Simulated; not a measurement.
# BaO: thermopower against doping

BaO (space group P6₃/mmc, No. 194); a = 4.448 Å and c = 5.460 Å. The bands were computed in the unnamed code with LDA on 18 × 18 × 12 k-points. The Boltzmann equation is solved for rigid bands with a constant relaxation time τ. The cell was relaxed with the same functional.

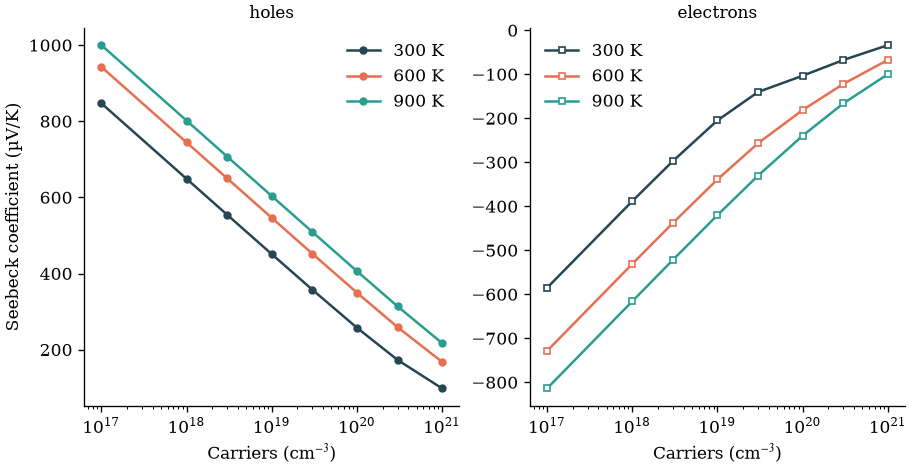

**Which carriers give the larger |S| at 300 K and 10²⁰ cm⁻³?** Holes: 257 µV/K against 103 µV/K.

**What is S of electrons at 10¹⁹ cm⁻³ and 300 K?** About −205 µV/K.

**What does heating to 900 K do to it?** |S| rises to 420 µV/K.

**Why does |S| fall with doping?** More carriers bring the Fermi level closer to the band of the electrons or into it, so that each carries less energy relative to the Fermi level.

This is not the usual form of BaO, which has the space group Fm3̄m.

Wall times in the study that this comes from, which may hold more runs than are used here (unnamed code, LDA, BaO, 4 atoms, cutoff 420 eV), all on 2 threads of Arm Neoverse V2, shared host:

| run | k-mesh | dense mesh | runs | wall time |
| --- | --- | --- | --- | --- |
| SCF | 6×6×4 | – | 1 | 2.4 s |
| cell relaxation | 9×9×4 | – | 1 | 56 s |
| SCF | 9×9×4 | – | 1 | 1.8 s |
| cell relaxation | 9×9×6 | – | 2 | 5.7 to 9.6 s each |
| SCF, dense-mesh levels and bands, from a saved state | 9×9×6 | 18×18×12 | 1 | 13 s |
| SCF and states at listed k-points, from a saved state | 9×9×6 | – | 1 | 10 s |
